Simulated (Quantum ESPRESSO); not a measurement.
# Phonons of CaO

Lime (CaO, space group Fm3̄m, No. 225), with a = 4.704 Å. The plot shows phonons computed with LDA in Quantum ESPRESSO from force constants that density-functional perturbation theory gave on 4 × 4 × 4 wavevectors, at the computed lattice constants. The density of states is smoothed a little.

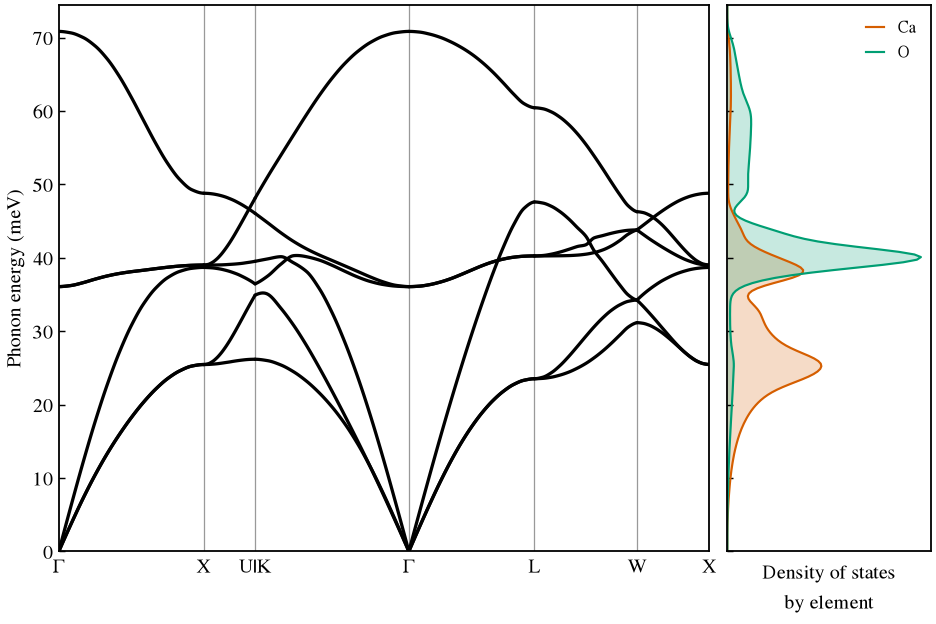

On the lines shown the spectrum ends at 70.8 meV, at Γ. In the lowest 30 % of the frequency range Ca has 82 % of the density of states, in the highest quarter O has 86 %. The slopes of the acoustic branches next to Γ give speeds of sound towards X of 5.0 km/s for the two transverse waves and 8.4 km/s for the longitudinal one. Along Γ–X, for example, the two lowest branches coincide: they are the transverse acoustic pair, which reaches 25.5 meV at X.

| point | frequencies (meV) |
| --- | --- |
| Γ | 0.0 (3×), 36.1 (2×), 70.8 |
| X | 25.5 (2×), 38.7, 39.0 (2×), 48.8 |
| U, K | 26.2, 34.9, 36.4, 39.5, 46.0, 48.1 |
| L | 23.5 (2×), 40.2 (2×), 47.6, 60.4 |
| W | 31.2, 34.2 (2×), 43.8 (2×), 46.3 |

Measured cost of this study's runs, whether or not they are used above (LDA, CaO, 2 atoms, k-mesh 8×8×8, cutoff 92 Ry), on shared hosts:

| program | run | q-mesh | hardware | wall time |
| --- | --- | --- | --- | --- |
| Quantum ESPRESSO's pw.x | SCF | – | 4 MPI ranks of Arm Neoverse V2 | 5.9 s |
| Quantum ESPRESSO's ph.x | phonons by linear response | 4×4×4 | 4 MPI ranks of Arm Neoverse V2 | 26 min |
| Quantum ESPRESSO's matdyn.x | phonon dispersion | 4×4×4 | 1 thread of Arm Neoverse V2 | 0.47 s |

Each time is that of one step. Some steps read the files of earlier runs, which need not all be listed here.

[This study's Quantum ESPRESSO runs used version 7.5.]
